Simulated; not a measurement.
**The vacancy V_Br in CsBr (Pm-3m) at charge 0**

Wanted: the geometry of V_Br at charge 0 in CsBr (Pm-3m), and the states that it brings. We take a cell of 54 host atoms with 1 Br taken out.

Program: an electronic-structure code. Level of theory: plane-wave PAW DFT, PBEsol and r2SCAN; relaxation and single points of a defect supercell. Results are calculated unless marked as measured.

## (1) Starting point

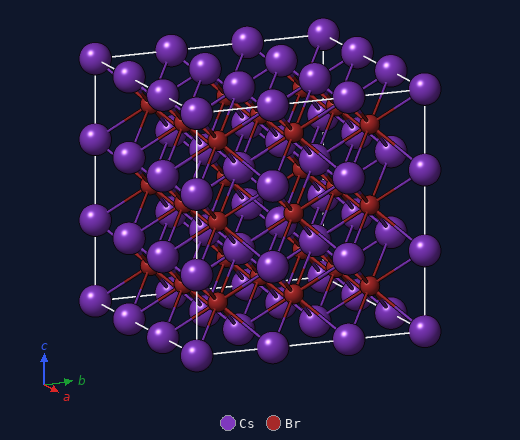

The cell as given, slightly off an axis (caesium purple, bromine red). Some periodic images of atoms are drawn too.

The cell holds 53 atoms: 27 Cs and 26 Br. Its edges and angles: a = 12.728 Å, b = 12.728 Å, c = 12.728 Å, α = 90.0°, β = 90.0°, γ = 90.0°. It derives from CsBr (space group Pm-3m). Nearest the centre at fractional (0.500, 0.500, 0.500): Cs52 at 3.67 Å, Cs46 at 3.67 Å, Cs34 at 3.67 Å, Cs50 at 3.67 Å, Cs28 at 3.67 Å, Cs32 at 3.67 Å, Cs44 at 3.67 Å, Cs27 at 3.67 Å.

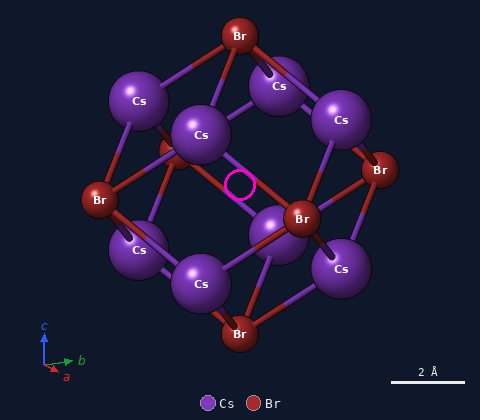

The atoms within 5 Å of the centre. A ring marks the centre wherever it is empty.

As a file:

```xyz
53
Lattice="12.7279 0.0000 0.0000 0.0000 12.7279 0.0000 0.0000 0.0000 12.7279" Properties=species:S:1:pos:R:3 pbc="T T T"
Cs    0.0000    0.0000    0.0000
Br    2.1213    2.1213    2.1213
Cs    0.0000    0.0000    4.2426
Br    2.1213    2.1213    6.3640
Cs    0.0000    0.0000    8.4853
Br    2.1213    2.1213   10.6066
Cs    0.0000    4.2426    0.0000
Br    2.1213    6.3640    2.1213
Cs    0.0000    4.2426    4.2426
Br    2.1213    6.3640    6.3640
Cs    0.0000    4.2426    8.4853
Br    2.1213    6.3640   10.6066
Cs    0.0000    8.4853    0.0000
Br    2.1213   10.6066    2.1213
Cs    0.0000    8.4853    4.2426
Br    2.1213   10.6066    6.3640
Cs    0.0000    8.4853    8.4853
Br    2.1213   10.6066   10.6066
Cs    4.2426    0.0000    0.0000
Br    6.3640    2.1213    2.1213
Cs    4.2426    0.0000    4.2426
Br    6.3640    2.1213    6.3640
Cs    4.2426    0.0000    8.4853
Br    6.3640    2.1213   10.6066
Cs    4.2426    4.2426    0.0000
Br    6.3640    6.3640    2.1213
Cs    4.2426    4.2426    4.2426
Cs    4.2426    4.2426    8.4853
Br    6.3640    6.3640   10.6066
Cs    4.2426    8.4853    0.0000
Br    6.3640   10.6066    2.1213
Cs    4.2426    8.4853    4.2426
Br    6.3640   10.6066    6.3640
Cs    4.2426    8.4853    8.4853
Br    6.3640   10.6066   10.6066
Cs    8.4853    0.0000    0.0000
Br   10.6066    2.1213    2.1213
Cs    8.4853    0.0000    4.2426
Br   10.6066    2.1213    6.3640
Cs    8.4853    0.0000    8.4853
Br   10.6066    2.1213   10.6066
Cs    8.4853    4.2426    0.0000
Br   10.6066    6.3640    2.1213
Cs    8.4853    4.2426    4.2426
Br   10.6066    6.3640    6.3640
Cs    8.4853    4.2426    8.4853
Br   10.6066    6.3640   10.6066
Cs    8.4853    8.4853    0.0000
Br   10.6066   10.6066    2.1213
Cs    8.4853    8.4853    4.2426
Br   10.6066   10.6066    6.3640
Cs    8.4853    8.4853    8.4853
Br   10.6066   10.6066   10.6066
```

Screening for the image-charge correction: ε∞ = 2.98, ε0 = 12.13, from a response run on this crystal (DFPT, PBEsol) at that run's own cell.

The cell's shortest repeat is 12.7 Å.

The total moment is held at 1 μB.

## (2) Geometry, PBEsol

Random displacements of about 0.05 Å break the site symmetry at the start, so that the relaxation can reach a distorted minimum if there is one. Forces are taken at one point at (¼, ¼, ¼). The electron count is odd, so at least one spin is unpaired; this run locks the moment at 1 μB.

Input file q0_M1.relax/input.yaml:

```yaml
crystal:
  lattice:
    - [4.24264393, 0.0, 0.0]
    - [0.0, 4.24264393, 0.0]
    - [0.0, 0.0, 4.24264393]
  atoms:
    - { symbol: Cs, position: [0.0, 0.0, 0.0] }
    - { symbol: Br, position: [0.5, 0.5, 0.5] }
  supercell: [3, 3, 3]
  defects: [{ vacancy: 27 }]
basis:
  ecutwfc: 420
  xc_grid: 2
hamiltonian:
  xc: pbesol
  pseudopotentials: { kind: paw, paw: { folder: soft_1 }, xc_functional: pbe }
kpoints:
  mp_grid: { grid: [1, 1, 1], shift: [0.25, 0.25, 0.25] }
magnetization:
  spin_polarized: true
  initial_magnetization: 1
  spin_locking: { lock_magnetization: hard }
scf:
  occupations: { method: fixed }
  max_iter: 60
output:
  forces: true
  charged_corrections: { epsilon: 2.98, static_epsilon: 12.13 }
relax:
  f_tol: 0.02
  max_steps: 80
  random_displacement: { amplitude: 0.05, seed: 9086 }
checkpoint:
  write: "../q0_M1.relax.run"
  compress: false
  write_wavefunctions: true
  write_every: 100000
```

Command:

```console
$ dft run input.yaml --threads 4 --pin off --max-ram 15073MiB --backend cpu --events-out ev --progress --plain --runs-dir out
```

Numbers of over 12 decimals in the logs are rounded to 6 here.

What it wrote:

```text
[... repeated set-up lines and file paths are left out, and long positions are rounded to six places ...]
Engine: dft, aarch64-unknown-linux-gnu
Pseudopotentials: kind: paw
Pseudopotential: Cs, paw, valence charge 9, recommended cutoff 420 eV (normal), soft_1/Cs.paw
Pseudopotential: Br, paw, valence charge 7, recommended cutoff 420 eV (normal), soft_1/Br.paw
Functional definition: PBEsol
  exchange = pbesol_x
  correlation = pbesol_c
Crystal: 53 atoms, lattice volume = 2061.928 Å³
Basis set: ecut = 420 eV, 40339 PW (Γ), exchange–correlation on 180×180×180 points (8 copies of the dense FFT grid, shifted against one another)
Bands: 266, of which v1, the nominal top of the filled ones, is band 213 counted from 1 (212 counted from 0)
Symmetry: 1 space group operations
k-points: 1
Non-local potential: Cs, projectors of the file, l = 0: 3, l = 1: 2, l = 2: 2, l = 3: 2
Non-local potential: Br, projectors of the file, l = 0: 2, l = 1: 2, l = 2: 2
PAW form: soft (Blöchl's): semilocal exchange-correlation on the pseudo side does not see the compensation charge
PAW frozen core: Cs, regenerated for the run's functional, and the local potential with it (the file was generated under x = pbe(κ = 0.804, μ = 0.219515), c = pbe(β = 0.066725))
PAW frozen core: Br, regenerated for the run's functional, and the local potential with it (the file was generated under x = pbe(κ = 0.804, μ = 0.219515), c = pbe(β = 0.066725))
PAW one-centre angular grid: Cs, 194 points (default); XC on 64 Gauss nodes
PAW one-centre angular grid: Br, 110 points (default); XC on 64 Gauss nodes
Initial density: superposition of atomic densities (chi_scale 0.1, normalization cell, long waves kept (reshape's long-wave potential 0.21 eV rms))
Starting moments: Σ|m| = 1 μB on 53 of 53 sites
Initial wavefunctions: pseudopotential atomic-orbital guess
Functional: x = pbesol(κ = 0.804, μ = 0.123457), c = pbesol(β = 0.046)
SCF iter   1: F=—  HF=-222074.914141 eV  |F-HF|=—  |Δ(HF+E_count)|=         —  Δρ=1.48e-2 (↑1.48e-2 ↓1.46e-2)  dr2=3.89e1  dr2_m=2.35e-2  M=1.000 μB ∫|m|=1.026 μB  β_m=0.30  ethr=3.10e-3  ⟨swp⟩=12.5  Hψ=1904  notcnv=0  defer=101
preconditioner: auto → Resta (q_TF=auto, 2.097 Å⁻¹)  ε∞=3.1  [insulator: Δε(μ)=1.513 eV  Ē_g=10.902 eV  n_scr=340 (ndim 8)  ℏωp=15.8 eV  f_vac=0.001  ε∞_Penn≈3.1]
spin=Collinear: Resta preconditioning applied to the charge; magnetization (m = ρ↑ − ρ↓) channel mixes plain (no charge-response kernel on spin).
SCF iter   2: F=—  HF=-222065.778077 eV  |F-HF|=—  |Δ(HF+E_count)|=    9.14e0  Δρ=8.57e-3 (↑8.57e-3 ↓8.48e-3)  dr2=1.36e1  dr2_m=1.30e-2  M=1.000 μB ∫|m|=1.055 μB  β_m=0.51  ethr=3.10e-3  ⟨swp⟩=5.0  Hψ=757  notcnv=0  defer=100
SCF iter   3: F=—  HF=-222060.873483 eV  |F-HF|=—  |Δ(HF+E_count)|=    4.90e0  Δρ=1.85e-3 (↑1.79e-3 ↓1.85e-3)  dr2=4.33e-1  dr2_m=6.57e-4  M=1.000 μB ∫|m|=1.028 μB  β_m=0.75  ethr=3.10e-3  ⟨swp⟩=7.5  Hψ=989  notcnv=0  defer=100
SCF iter   4: F=—  HF=-222060.789252 eV  |F-HF|=—  |Δ(HF+E_count)|=   8.42e-2  Δρ=3.74e-4 (↑3.73e-4 ↓3.74e-4)  dr2=2.08e-2  dr2_m=1.33e-5  M=1.000 μB ∫|m|=1.023 μB  β_m=0.78  ethr=1.02e-4  ⟨swp⟩=7.0  Hψ=907  notcnv=0  defer=103
SCF iter   5: F=—  HF=-222060.800301 eV  |F-HF|=—  |Δ(HF+E_count)|=   1.10e-2  Δρ=1.22e-4 (↑1.21e-4 ↓1.22e-4)  dr2=1.67e-3  dr2_m=5.42e-6  M=1.000 μB ∫|m|=1.020 μB  β_m=0.89  ethr=4.89e-6  ⟨swp⟩=6.0  Hψ=779  notcnv=0  defer=103
SCF iter   6: F=—  HF=-222060.802410 eV  |F-HF|=—  |Δ(HF+E_count)|=   2.11e-3  Δρ=2.53e-5 (↑2.53e-5 ↓2.51e-5)  dr2=8.90e-5  dr2_m=1.23e-7  M=1.000 μB ∫|m|=1.019 μB  β_m=0.92  ethr=3.94e-7  ⟨swp⟩=4.0  Hψ=912  notcnv=0  defer=103
SCF iter   7: F=-222060.802314 eV  HF=-222060.802314 eV  |F-HF|=4.50e-7  |Δ(HF+E_count)|=   9.60e-5  Δρ=4.98e-6 (↑4.95e-6 ↓4.98e-6)  dr2=2.88e-6  dr2_m=1.13e-8  M=1.000 μB ∫|m|=1.019 μB  ethr=2.35e-9  ⟨swp⟩=5.5  Hψ=1629  notcnv=0
SCF 1 converged in 7 iterations: F = -222060.802314 eV  dr2 = 2.88e-6
  greatest PAW one-centre occupation: 0.927 electrons in one spin orbital (limit 2), on the Cs atom at site 27 (counted from 0), in its partial waves of l = 0
relax step   1: F+E_penalty+E_count = -222060.80231400 eV  Δ(F+E_penalty+E_count) = +0.000e0 eV  max|allowed force component| = 1.078e-1 eV/Å  Δτ_max = 0.0000 Å  (7 SCF iters, dr2 threshold 1.00e-5 eV, accepted)
[... the SCF cycles and remarks between the steps are left out from here to the last step ...]
relax step   2: F+E_penalty+E_count = -222060.86708096 eV  Δ(F+E_penalty+E_count) = -6.477e-2 eV  max|allowed force component| = 5.199e-2 eV/Å  Δτ_max = 0.0384 Å  (6 SCF iters, dr2 threshold 7.26e-7 eV, accepted)
SCF iter   1: F=—  HF=-222060.901699 eV  |F-HF|=—  |Δ(HF+E_count)|=         —  Δρ=4.04e-4 (↑4.04e-4 ↓3.99e-4)  dr2=2.83e-2  dr2_m=1.07e-5  M=1.000 μB ∫|m|=1.020 μB  β_m=0.30  ethr=1.24e-4  ⟨swp⟩=5.5  Hψ=1214  notcnv=0  defer=101
SCF iter   2: F=—  HF=-222060.896622 eV  |F-HF|=—  |Δ(HF+E_count)|=   5.08e-3  Δρ=2.66e-4 (↑2.64e-4 ↓2.66e-4)  dr2=1.22e-2  dr2_m=4.39e-6  M=1.000 μB ∫|m|=1.019 μB  β_m=0.58  ethr=6.65e-6  ⟨swp⟩=2.0  Hψ=574  notcnv=0  defer=101
SCF iter   3: F=—  HF=-222060.893105 eV  |F-HF|=—  |Δ(HF+E_count)|=   3.52e-3  Δρ=4.07e-5 (↑4.07e-5 ↓4.05e-5)  dr2=1.92e-4  dr2_m=3.71e-7  M=1.000 μB ∫|m|=1.019 μB  β_m=0.79  ethr=2.87e-6  ⟨swp⟩=2.5  Hψ=763  notcnv=0  defer=101
SCF iter   4: F=—  HF=-222060.893120 eV  |F-HF|=—  |Δ(HF+E_count)|=   1.49e-5  Δρ=9.96e-6 (↑9.03e-6 ↓9.96e-6)  dr2=2.36e-5  dr2_m=5.82e-8  M=1.000 μB ∫|m|=1.019 μB  β_m=0.81  ethr=4.51e-8  ⟨swp⟩=2.5  Hψ=806  notcnv=0  defer=101
SCF iter   5: F=—  HF=-222060.892627 eV  |F-HF|=—  |Δ(HF+E_count)|=   4.93e-4  Δρ=2.95e-6 (↑2.90e-6 ↓2.95e-6)  dr2=8.51e-7  dr2_m=1.48e-8  M=1.000 μB ∫|m|=1.019 μB  β_m=0.90  ethr=5.55e-9  ⟨swp⟩=2.0  Hψ=757  notcnv=0  defer=98
iter 6 did not close the SCF: its close was put off for a magnetic moment that had not settled (scf_convergence_deferred on its scf_iter line)
SCF iter   6: F=-222060.892627 eV  HF=-222060.892627 eV  |F-HF|=2.44e-8  |Δ(HF+E_count)|=   7.22e-7  Δρ=6.30e-7 (↑6.30e-7 ↓5.60e-7)  dr2=3.62e-8  dr2_m=4.99e-10  M=1.000 μB ∫|m|=1.019 μB  β_m=0.95  ethr=2.35e-11  ⟨swp⟩=5.5  Hψ=1740  notcnv=0
SCF iter   7: F=-222060.892627 eV  HF=-222060.892627 eV  |F-HF|=1.46e-10  |Δ(HF+E_count)|=   3.52e-8  Δρ=1.20e-7 (↑1.19e-7 ↓1.20e-7)  dr2=2.18e-9  dr2_m=5.45e-12  M=1.000 μB ∫|m|=1.019 μB  ethr=8.51e-12  ⟨swp⟩=1.0  Hψ=1297  notcnv=0
SCF 3 converged in 7 iterations: F = -222060.892627 eV  dr2 = 2.18e-9
relax step   3: F+E_penalty+E_count = -222060.89262727 eV  Δ(F+E_penalty+E_count) = -2.555e-2 eV  max|allowed force component| = 3.944e-3 eV/Å  Δτ_max = 0.0363 Å  (7 SCF iters, accepted)
NSCF: frozen V_eff on 1 k-points
the search or the solves at the SCF's close seem to have found levels that the self-consistency loop had missed (the run counts 1). By its estimate they hold under 1e-12 electrons; where the run keeps them, the occupations were computed again with them
SCF converged after 7 iterations
Stability checked in part: among states of this total moment the steps that led to this state did not find it unstable. No probe was made; neither looks for a lower state of another moment (fixed_total_moment; see scf.lower_state_search)
Magnetization: 1.0000 μB (213.0000 up, 212.0000 down)
Absolute magnetization: 1.0181 μB (∫|ρ↑−ρ↓|, with the PAW one-centre terms)
Spin contamination: 0.0006 ħ² per cell (⟨S²⟩ above its minimum at these occupations)
Per-site moments (μB) at R_I (Å): [(0.00130439, 1.512252), (0.00176847, 1.509863), (0.000254965, 1.513721), [... 50 left out ...]
Free energy (F): -222060.892627 eV
Harris-Foulkes:  -222060.892627 eV  (|F-HF|=1.46e-10)
Internal energy: -222060.892627 eV  (E = F + TS)
E sigma→0 (E₀):  -222060.892627 eV
Fermi energy:    7.071288 (↑ 7.071288, ↓ 3.070890) eV
--- Per-component energies (eV) ---
  E_band       = -1498.974604
  E_kinetic    = 7343.932518
  E_local      = -10440.348245  (includes V_loc(G=0)·N_el)
  E_nonlocal   = 1991.285688
  E_hartree    = 3277.358830
  E_xc         = -9905.040287
  E_vxc        = -6586.160324  (∫ρ·V_xc dr)
  E_paw        = -193377.120895  (= ΣΔE_a)
  E_vpaw       = -362.401507  (= ΣTr[D̂ρ^β])
  E_aug_tail   = -0.000128  (compensation charges beyond the density's cutoff)
  E_ewald      = -20957.251580
  E_core_change = 6.291471  (= ΣΔE_core)
  E_smearing   = -0.000000  (= −TS)
  E_closure    = -0.000000  (closes the sum)
  Σ components = -222060.892627   (vs F -222060.892627, Δ=0.00e0)
--- Forces (eV/Å), atoms counted from 1 ---
  atom   1  Cs    -0.00034653    -0.00252905    -0.00230019
  atom   2  Br    -0.00239781    -0.00010125     0.00078277
  [... 19 atoms left out ...]
  atom  22  Br    -0.00114792     0.00039936     0.00336579
  [... 4 atoms left out ...]
  atom  27  Cs    -0.00106238    -0.00310940    -0.00094067
  atom  28  Cs     0.00286895     0.00083188     0.00144926
  [... 3 atoms left out ...]
  atom  32  Cs     0.00067275    -0.00226036     0.00269931
  [... 1 atom left out ...]
  atom  34  Cs     0.00185743     0.00301824    -0.00119795
  [... 9 atoms left out ...]
  atom  44  Cs     0.00169619     0.00150214     0.00011234
  atom  45  Br    -0.00106799     0.00174578    -0.00187283
  atom  46  Cs     0.00111162    -0.00167736    -0.00350595
  [... 3 atoms left out ...]
  atom  50  Cs     0.00394448    -0.00160076    -0.00140758
  [... 1 atom left out ...]
  atom  52  Cs     0.00300970     0.00293388     0.00095029
  [... 1 atom left out ...]
  max |Σ_I F_I| component: 7.48e-6 eV/Å
--- Band table (eV) ---
  k-point 0 ↑: bands = ["-16.5422", "-16.5171", "-16.5165", "-16.5141", [... 258 left out ...] "9.9832", "10.0093", "10.0100", "10.0243"]
  k-point 0 ↓: bands = ["-16.5389", "-16.5145", "-16.5139", "-16.5097", [... 258 left out ...] "9.9929", "10.0185", "10.0192", "10.0412"]
--- Relaxed structure (3 steps of the walk, 3 accepted, 0 SCFs on fresh bases) ---
  F+E_penalty+E_count = -222060.89262727 eV   max|allowed force component| = 3.944e-3 eV/Å
  atoms:
    - { symbol: Cs, position: [0.000848, 9.49724268796676e-5, 0.000181] }
    - { symbol: Br, position: [0.167377, 0.166390, 0.166245] }
    [... 19 atoms left out ...]
    - { symbol: Br, position: [0.500873, 0.167448, 0.499819] }
    [... 4 atoms left out ...]
    - { symbol: Cs, position: [0.333235, 0.332542, 0.332335] }
    - { symbol: Cs, position: [0.333030, 0.332129, 0.667417] }
    [... 3 atoms left out ...]
    - { symbol: Cs, position: [0.333021, 0.667781, 0.332288] }
    [... 1 atom left out ...]
    - { symbol: Cs, position: [0.333015, 0.667098, 0.667575] }
    [... 9 atoms left out ...]
    - { symbol: Cs, position: [0.668381, 0.332259, 0.332704] }
    - { symbol: Br, position: [0.833146, 0.499687, 0.500206] }
    - { symbol: Cs, position: [0.668171, 0.332346, 0.667979] }
    [... 3 atoms left out ...]
    - { symbol: Cs, position: [0.668004, 0.667461, 0.332639] }
    [... 1 atom left out ...]
    - { symbol: Cs, position: [0.668180, 0.667372, 0.667730] }
    [... 1 atom left out ...]
```

Wall time 2.5 min (4 threads of Arm Neoverse V2, shared host); peak memory 5.3 GiB; 10 min of CPU time.

The steps of the relaxation:

| step | energy less that of the first step (eV) | largest force component (eV/Å) |
| --- | --- | --- |
| 1 | 0.0000 | 0.1078 |
| 2 | -0.0648 | 0.0520 |
| 3 | -0.0903 | 0.0039 |

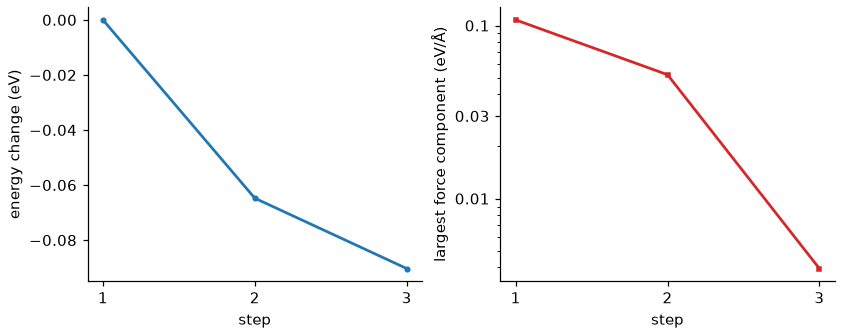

Energy and largest force along the relaxation.

The atoms that moved most (Å, from the sites as typed, ahead of the random displacement, the mean shift of all atoms taken out):

| atom | dx | dy | dz | length |
| --- | --- | --- | --- | --- |
| Cs32 | -0.013 | 0.015 | -0.013 | 0.024 |
| Cs46 | 0.010 | -0.011 | 0.017 | 0.022 |
| Cs28 | -0.013 | -0.014 | 0.009 | 0.022 |
| Cs44 | 0.012 | -0.013 | -0.008 | 0.019 |
| Cs52 | 0.010 | 0.010 | 0.013 | 0.019 |
| Cs27 | -0.011 | -0.009 | -0.013 | 0.019 |
| Cs34 | -0.014 | 0.007 | 0.011 | 0.019 |
| Cs50 | 0.008 | 0.011 | -0.009 | 0.016 |

The largest force component ends at 0.0039 eV/Å, within the tolerance of 0.02 eV/Å. The energy fell by 0.09 eV, counted from the randomly displaced start.

The atoms nearest to the centre after the run:

| atom | distance (Å) |
| --- | --- |
| Cs34 | 3.686 |
| Cs27 | 3.688 |
| Cs28 | 3.691 |
| Cs32 | 3.692 |
| Cs50 | 3.695 |
| Cs52 | 3.698 |
| Cs44 | 3.699 |
| Cs46 | 3.702 |

(Continued in part 2 of 2.)

[Logs are printed without paths, hosts, clocks, repeated set-up lines and the standing remarks that a program may print on its own settings, such as how far it seeks lower states.]

[Hosts, paths, dates, database ids (printed as entryN), source tags and the programs' standing remarks are cut or masked in the printed files.]

[A defect's name tells the site on which it was built; relaxed atoms can leave that site.]

[For some hosts the program warned that the k-mesh of the response run may be too coarse for force constants and the static dielectric constant; such warnings are not shown here.]
